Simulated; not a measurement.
## Run report: NaLi$_{3}$ (charge −0.1), single-point calculation

NaLi$_{3}$ (4 atoms in the cell, total charge −0.1), computed with DFT PBEsol, scalar-relativistic, plane waves, PAW, no spin polarisation.

The structure derives from a Materials Project entry. Figures and captions count atoms from 1; the log counts them from 0 in places.

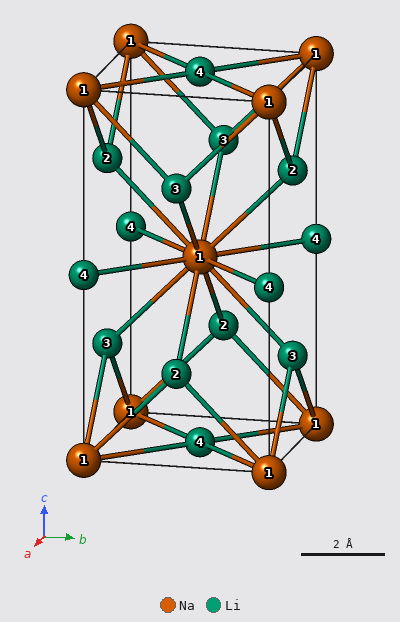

**Figure 1.** The structure (ball-and-stick view of the cell 2 times as large as that of the calculation, set on its symmetry axes, seen slightly off an axis; atoms are numbered from 1 in the order of the input).

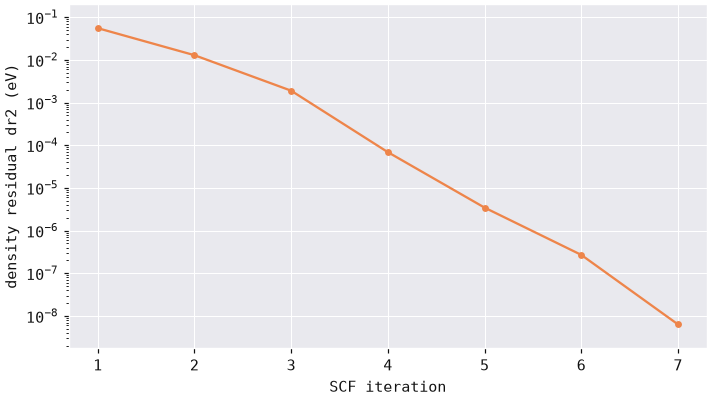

**Figure 2.** Convergence of the self-consistent field: density residual dr2 against the SCF iteration. The residual falls at every step.

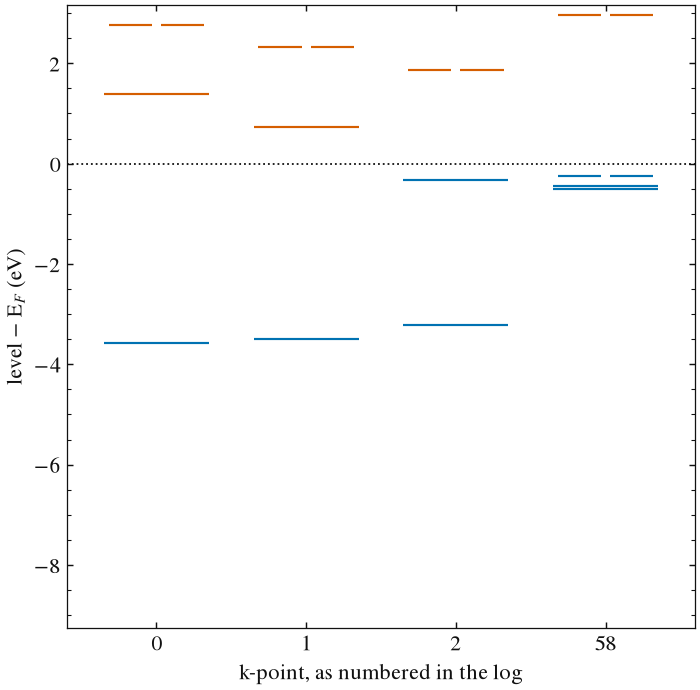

**Figure 3.** Kohn–Sham levels near the Fermi level (dotted) at the few k-points that the log prints; levels within 0.02 eV of each other stand side by side. The system is metallic on the full mesh.

The input that produced these results follows, with the program's output.

## Input file
```yaml
crystal:
  lattice:
    - [4.63166524, 0.0, 0.0]
    - [0.0, 4.63166524, 0.0]
    - [-2.31583262, -2.31583262, 4.6481579]
  atoms:
    - { symbol: Na, position: [0.0, 0.0, 0.0] }
    - { symbol: Li, position: [0.25, 0.75, 0.5] }
    - { symbol: Li, position: [0.75, 0.25, 0.5] }
    - { symbol: Li, position: [0.5, 0.5, 0.0] }
total_charge: -0.1
basis:
  ecutwfc: 420
  fft_grid_basis: typed
kpoints:
  mp_grid: { grid: [8, 8, 8] }
hamiltonian:
  xc: pbesol
  pseudopotentials: { kind: paw }
scf:
  occupations: { method: gaussian, width: 0.05 }
output:
  forces: true
  stress: true
  eigenvalues: true
  bader: true
  write_density: true
  volumetric_format: npy
```

Command:
```bash
dft run input.yaml --threads 1 --pin off --max-ram 2560MiB --backend cpu --events-out ev --progress --plain --runs-dir out
```

## The program's output
```
Engine: dft, aarch64-unknown-linux-gnu
Pseudopotentials: kind: paw
Pseudopotential: Na, paw, valence charge 9, recommended cutoff 420 eV (normal), Na.paw
Pseudopotential: Li, paw, valence charge 3, recommended cutoff 420 eV (normal), Li.paw
Functional definition: PBEsol
  exchange = pbesol_x
  correlation = pbesol_c
Crystal: 4 atoms, lattice volume = 99.714 Å³
Basis set: ecut = 420 eV, 1975 PW (Γ), exchange–correlation on 64×64×80 points (8 copies of the dense FFT grid, shifted against one another)
Bands: 14, of which v1, the nominal top of the filled ones, is band 9 counted from 1 (8 counted from 0)
Symmetry: 16 space group operations
Space group: I4/mmm (ITA 139), of the structure as read, at distance tolerance 4.6e-5 Å
k-points: 59 of 512
Non-local potential: Na, projectors of the file, l = 0: 3, l = 1: 2, l = 2: 1
Non-local potential: Li, projectors of the file, l = 0: 3, l = 1: 2, l = 2: 1
PAW form: soft (Blöchl's): semilocal exchange-correlation on the pseudo side does not see the compensation charge
PAW frozen core: Na, regenerated for the run's functional, and the local potential with it (the file was generated under x = pbe(κ = 0.804, μ = 0.2195149727645171), c = pbe(β = 0.06672455060314922))
PAW one-centre angular grid: Na, 110 points (default); XC on 64 Gauss nodes
PAW one-centre angular grid: Li, 110 points (default); XC on 64 Gauss nodes
Initial density: superposition of atomic densities (neutral atoms scaled as one to the charged cell's electrons: chi_scale 0, normalization atom), corrected by the library's trained network
Initial wavefunctions: pseudopotential atomic-orbital guess
Functional: x = pbesol(κ = 0.804, μ = 0.12345679012345678), c = pbesol(β = 0.046)
SCF iter   1: F=—  HF=-2084.599672 eV  |F-HF|=—  |Δ(HF+E_count)|=         —  Δρ=9.24e-3  dr2=5.55e-2  ethr=1.77e-3  ⟨swp⟩=4.4  Hψ=3828  notcnv=0
preconditioner: auto → Kerker (q_TF=auto, 2.053 Å⁻¹)  [metal: Δε(μ)=0.014 eV  Ē_g=4.095 eV  σ=0.050 eV  W_gap=0.16  n_scr=14 (ndim 8)  ℏωp=7.5 eV  f_vac=0.000  D(μ)=2.49/eV (n_scr^D=14)]
SCF iter   2: F=—  HF=-2084.573993 eV  |F-HF|=—  |Δ(HF+E_count)|=   2.57e-2  Δρ=3.55e-3  dr2=1.29e-2  ethr=3.07e-4  ⟨swp⟩=2.0  Hψ=1829  notcnv=0  defer=36
SCF iter   3: F=—  HF=-2084.568446 eV  |F-HF|=—  |Δ(HF+E_count)|=   5.55e-3  Δρ=1.05e-3  dr2=1.90e-3  ethr=7.15e-5  ⟨swp⟩=2.6  Hψ=1282  notcnv=0  defer=38
SCF iter   4: F=—  HF=-2084.567638 eV  |F-HF|=—  |Δ(HF+E_count)|=   8.08e-4  Δρ=2.47e-4  dr2=6.90e-5  ethr=1.05e-5  ⟨swp⟩=2.5  Hψ=1116  notcnv=0  defer=38
SCF iter   5: F=—  HF=-2084.567637 eV  |F-HF|=—  |Δ(HF+E_count)|=   8.30e-7  Δρ=4.83e-5  dr2=3.46e-6  ethr=3.81e-7  ⟨swp⟩=2.0  Hψ=903  notcnv=0  defer=38
SCF iter   6: F=—  HF=-2084.567637 eV  |F-HF|=—  |Δ(HF+E_count)|=   7.10e-8  Δρ=1.18e-5  dr2=2.70e-7  ethr=1.91e-8  ⟨swp⟩=2.0  Hψ=909  notcnv=0  defer=38
SCF iter   7: F=-2084.567637 eV  HF=-2084.567637 eV  |F-HF|=6.61e-10  |Δ(HF+E_count)|=   2.51e-8  Δρ=2.15e-6  dr2=6.35e-9  ethr=5.52e-10  ⟨swp⟩=6.6  Hψ=3106  notcnv=0
SCF 1 converged in 7 iterations: F = -2084.567637 eV  dr2 = 6.35e-9
  greatest PAW one-centre occupation: 0.999 electrons in one spin orbital (limit 2), on the Li atom at site 3 (counted from 0), in its partial waves of l = 0
SCF converged after 7 iterations
Free energy (F): -2084.567637 eV
Harris-Foulkes:  -2084.567637 eV  (|F-HF|=6.61e-10)
Internal energy: -2084.564692 eV  (E = F + TS)
E sigma→0 (E₀):  -2084.566165 eV
Entropy (-TS):   -0.002945 eV (-0.736 meV/atom)
Fermi energy:    1.290235 eV
--- Per-component energies (eV) ---
  E_band       = -511.325408
  E_kinetic    = 183.403010
  E_local      = -1913.840891  (includes V_loc(G=0)·N_el)
  E_nonlocal   = 16.366714
  E_hartree    = 681.967595
  E_xc         = -67.598032
  E_vxc        = -87.441575  (∫ρ·V_xc dr)
  E_paw        = -312.151062  (= ΣΔE_a)
  E_vpaw       = -73.748500  (= ΣTr[D̂ρ^β])
  E_aug_tail   = 0.000059  (compensation charges beyond the density's cutoff)
  E_ewald      = -672.766779
  E_core_change = 0.054694  (= ΣΔE_core)
  E_smearing   = -0.002945  (= −TS)
  E_closure    = 0.000000  (closes the sum)
  E_deformation_potential = -0.725254  (in the stress; not in F)
  Σ components = -2084.567637   (vs F -2084.567637, Δ=0.00e0)
--- Forces (eV/Å), atoms counted from 1 ---
  atom   1  Na     0.00000000     0.00000000     0.00000000
  atom   2  Li     0.00000000     0.00000000     0.00000000
  atom   3  Li     0.00000000     0.00000000     0.00000000
  atom   4  Li     0.00000000     0.00000000     0.00000000
  max |Σ_I F_I| component: 1.73e-18 eV/Å
--- Stress (GPa, compression-positive) ---
       -0.896024       0.000000       0.000000
        0.000000      -0.896024       0.000000
        0.000000       0.000000      -0.876831
  P = ⅓ Tr σ = -0.8896 GPa (-8.896 kbar)
--- Band table (eV; the first three rows and the last of 59) ---
  k-point 0: bands = ["-50.9382", "-45.1357", "-45.1292", "-45.1198", "-23.0302", "-23.0302", "-23.0267", "-2.2907", "2.6839", "4.0562", "4.0562", "4.6996", "4.7753", "4.7753"]
  k-point 1: bands = ["-50.9382", "-45.1355", "-45.1292", "-45.1199", "-23.0302", "-23.0302", "-23.0267", "-2.1987", "2.0231", "3.6248", "3.6248", "4.7138", "5.4016", "5.4066"]
  k-point 2: bands = ["-50.9382", "-45.1352", "-45.1292", "-45.1202", "-23.0302", "-23.0302", "-23.0268", "-1.9234", "0.9702", "3.1488", "3.1488", "4.7482", "5.2924", "6.4755"]
  k-point 58: bands = ["-50.9382", "-45.1319", "-45.1319", "-45.1207", "-23.0321", "-23.0321", "-23.0265", "0.7746", "0.8420", "1.0398", "1.0398", "4.2514", "4.2514", "4.4991"]
--- Bader charges: 4 sites ---
  site symbol  charge [e]  shift [e] shared [e]
     0     Na      0.5076     0.0000     0.2630
     1     Li      0.7770     0.0007    -0.1079
     2     Li      0.7770     0.0007    -0.1079
     3     Li      0.7716     0.0009    -0.1473
  maxima off the nuclei: 8, with 2.9333 electrons
  on the straight line to a nucleus their density falls by 1.5e-2 of itself; PAW files or a low cutoff
  can make one that falls by little (a run on other files and one at a higher cutoff tell): if they did, read the shared
  charge, to which what the maxima have on the atom's side is counted
  estimated error of the sums over rays = 7.2e-4 e
```

## Key numbers

| quantity | value |
| --- | --- |
| outcome | converged |
| space group (tolerance 0.01 Å) | I4/mmm (139) |
| electrons treated | 18.100 |
| free energy | −2084.5676 eV |
| Fermi energy | 1.290 eV |
| gap on the k-point mesh | none (metallic) |
| pressure | −0.89 GPa |
| largest force (length of the vector) | under 0.001 eV/Å |
| hardware | 1 thread of Arm Neoverse N1, 98 GiB of memory available, shared host |
| wall time | 7.2 min |
| peak memory | 0.36 GiB |
